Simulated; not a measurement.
# H₄OSSi₂: a few dozen steps of dynamics

What does H₄OSSi₂ do in its first 20 fs with a Nosé-Hoover thermostat, with the temperature set to 1000 K?

Program: an electronic-structure code, Gaussian basis. Level of theory: r2SCAN/def2-SVP. These are calculated values, not measurements.

**1. The geometry**

The geometry comes from an earlier relaxation with PBE0-D4 in a triple-zeta def2 set; it is a stationary point, not always the lowest conformer.

8 atoms, charge 0, spin multiplicity 1.

Atoms are counted from 1 here; the program's logs count them from 0.

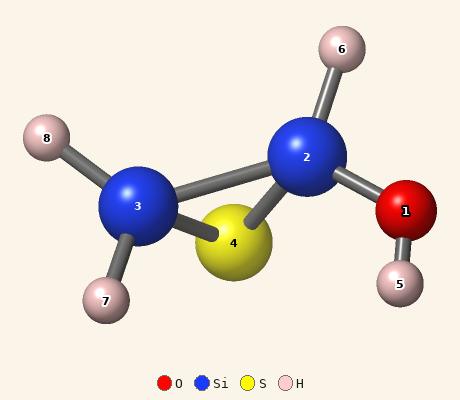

The geometry (oxygen red, silicon blue, sulfur yellow, hydrogen pink); atoms are numbered from 1 in the order of the file.

As a file:

```xyz
8
H4OSSi2
O    -0.24405    2.04709   -0.53275
Si   -0.39692    0.71836    0.41248
Si    0.64861   -1.24400    0.09720
S    -1.45731   -0.96626   -0.35841
H    -0.02873    1.90783   -1.45727
H    -0.84225    1.22348    1.72449
H     1.48753   -1.50090   -1.10001
H     0.92531   -2.24270    1.15846
```

**2. Dynamics**

in.yaml

```yaml
crystal:
  periodic: [false, false, false]
  atoms:
    - {symbol: O, position_ang: [-0.244048, 2.047091, -0.532755]}
    - {symbol: Si, position_ang: [-0.396915, 0.718360, 0.412484]}
    - {symbol: Si, position_ang: [0.648613, -1.243997, 0.097200]}
    - {symbol: S, position_ang: [-1.457315, -0.966258, -0.358406]}
    - {symbol: H, position_ang: [-0.028731, 1.907826, -1.457266]}
    - {symbol: H, position_ang: [-0.842248, 1.223481, 1.724486]}
    - {symbol: H, position_ang: [1.487533, -1.500901, -1.100007]}
    - {symbol: H, position_ang: [0.925311, -2.242702, 1.158464]}
basis:
  gaussian: {orbitals: def2-SVP}
hamiltonian: {xc: {name: r2SCAN}}
md: {timestep: 1 fs, n_steps: 20, ensemble: nvt_nose_hoover, temperature: 1000, initial_velocities: maxwell_boltzmann, seed: 11}
```

Command:

```bash
$ dft run in.yaml --threads 2 --pin off --events-out ev --progress --plain --max-ram 4352MiB
```

The program printed, cut to the lines that bear on the results:

```text
Functional definition: r2SCAN
  name "r2SCAN"
  cite "Furness, Kaplan, Ning, Perdew & Sun, J. Phys. Chem. Lett. 11, 8208 (2020) doi:10.1021/acs.jpclett.0c02405"
  cite "Furness, Kaplan, Ning, Perdew & Sun, J. Phys. Chem. Lett. 11, 9248 (2020) doi:10.1021/acs.jpclett.0c03077"
  parent r2scan
[...]
972 factors; their error is unknown
[...]
mean field -28691.45530018 eV, -1054.3915345146 hartree, gradient 4.8e-5 eV, S^2 0.000000; 0 other end points of the search recorded, 0 dependent functions left out
[...]
reference -28691.45530947 eV, -1054.3915348561 hartree; 28, 28 occupied and 60, 60 virtual orbitals, 972 factors
md step     0: t =     0.00 fs  T =  1000.0 K  F+E_penalty+E_count = -28691.45530018 eV  E_kin = 0.775560 eV  conserved = -28690.67974018 eV  (28 SCF iters)
[...]
md step     5: t =     5.00 fs  T =   664.4 K  F+E_penalty+E_count = -28691.19214256 eV  E_kin = 0.515299 eV  conserved = -28690.67708093 eV  (31 SCF iters)
[...]
md step    10: t =    10.00 fs  T =   158.3 K  F+E_penalty+E_count = -28690.78319862 eV  E_kin = 0.122738 eV  conserved = -28690.66138633 eV  (31 SCF iters)
[...]
md step    15: t =    15.00 fs  T =   382.0 K  F+E_penalty+E_count = -28690.95372868 eV  E_kin = 0.296272 eV  conserved = -28690.65979825 eV  (31 SCF iters)
[...]
md step    19: t =    19.00 fs  T =   599.9 K  F+E_penalty+E_count = -28691.12222682 eV  E_kin = 0.465279 eV  conserved = -28690.66228769 eV  (31 SCF iters)
[...]
md step    20: t =    20.00 fs  T =   652.8 K  F+E_penalty+E_count = -28691.16288170 eV  E_kin = 0.506286 eV  conserved = -28690.66291859 eV  (30 SCF iters)
Total energy: -28691.16289096 eV, -1054.3807886740 hartree
Atom 0 at    -0.206766     2.069264    -0.492391 Å, force     0.672036    -0.113736    -3.166590 eV/Å
Atom 1 at    -0.419961     0.670636     0.361257 Å, force     0.359636     1.210499     0.174010 eV/Å
Atom 2 at     0.675339    -1.196484     0.109490 Å, force     0.403821    -1.467558     0.018978 eV/Å
Atom 3 at    -1.485990    -0.968979    -0.345770 Å, force    -0.442259    -0.538703    -0.316748 eV/Å
Atom 4 at     0.052420     1.950122    -1.496043 Å, force    -0.804512     0.331385     2.975759 eV/Å
Atom 5 at    -0.606514     1.073870     1.737771 Å, force    -0.357163     0.374772     0.598397 eV/Å
Atom 6 at     1.431051    -1.681457    -1.058866 Å, force     0.171299     0.089220    -0.389161 eV/Å
Atom 7 at     0.882637    -2.214323     1.185131 Å, force    -0.002858     0.114120     0.105354 eV/Å
Dipole moment:     0.309332     0.104421    -0.182086 e Å
```

Run time: 67 s. Hardware: 2 threads of Arm Neoverse V2, shared host.

**3. Frames and traces**

Step by step, with energies from the first frame:

```tsv
time (fs)	T (K)	potential (meV)	conserved (meV)	Si2–H6 (Å)
0.0	1000	0.0	0.00	1.475
1.0	906	82.4	9.55	1.441
2.0	730	227.9	18.88	1.417
3.0	645	295.4	20.08	1.407
4.0	671	267.2	12.09	1.414
5.0	664	263.2	2.66	1.437
6.0	505	396.9	12.72	1.469
7.0	364	516.4	22.41	1.504
8.0	359	504.8	7.01	1.535
9.0	297	554.4	8.64	1.557
10.0	158	672.1	18.35	1.567
11.0	98	722.7	22.16	1.565
12.0	192	646.2	18.20	1.550
13.0	361	505.3	7.99	1.524
14.0	431	447.0	3.71	1.490
15.0	382	501.6	19.94	1.455
16.0	440	454.6	17.02	1.425
17.0	577	336.2	4.91	1.406
18.0	611	317.2	11.30	1.403
19.0	600	333.1	17.45	1.418
20.0	653	292.4	16.82	1.446
```

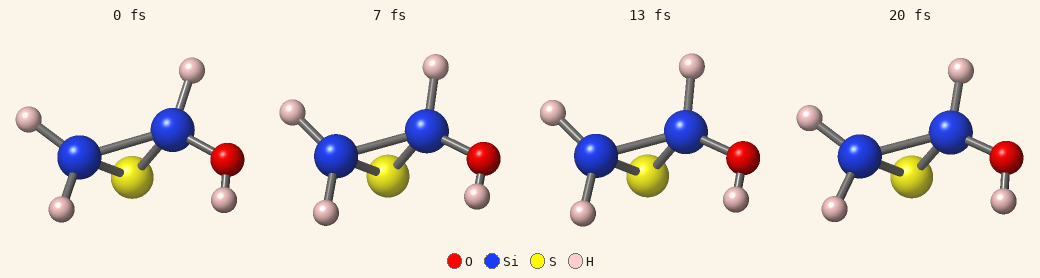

Four frames; sticks are those of the first frame.

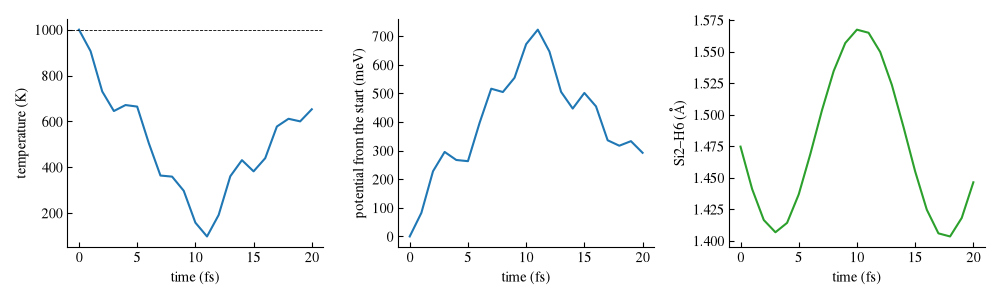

Temperature (the set value dashed), potential energy and the bond that swings most.

Positions (Å) and forces (eV/Å) at 20.0 fs:

```xyz
8

O    -0.207    2.069   -0.492    0.672   -0.114   -3.167
Si   -0.420    0.671    0.361    0.360    1.210    0.174
Si    0.675   -1.196    0.109    0.404   -1.468    0.019
S    -1.486   -0.969   -0.346   -0.442   -0.539   -0.317
H     0.052    1.950   -1.496   -0.805    0.331    2.976
H    -0.607    1.074    1.738   -0.357    0.375    0.598
H     1.431   -1.681   -1.059    0.171    0.089   -0.389
H     0.883   -2.214    1.185   -0.003    0.114    0.105
```

**4. What came out**

| quantity | value |
| --- | --- |
| length | 20 steps of 1.0 fs |
| temperature, first and last frame | 1000, 653 K |
| temperature, second half | mean 409 K, from 98 to 653 K |
| swing of the potential | 723 meV |
| largest change of the conserved energy | 22.41 meV |
| range of Si2–H6 | 1.403 to 1.567 Å |

The temperature starts at 1000 K and ranges from 98 to 1000 K; in so small a system it swings widely. The conserved energy moves by 22.41 meV, 3.1 % of the potential's swing. Si2–H6 swings most, by 0.16 Å; no bond breaks. A run of 20 fs gives no averages.
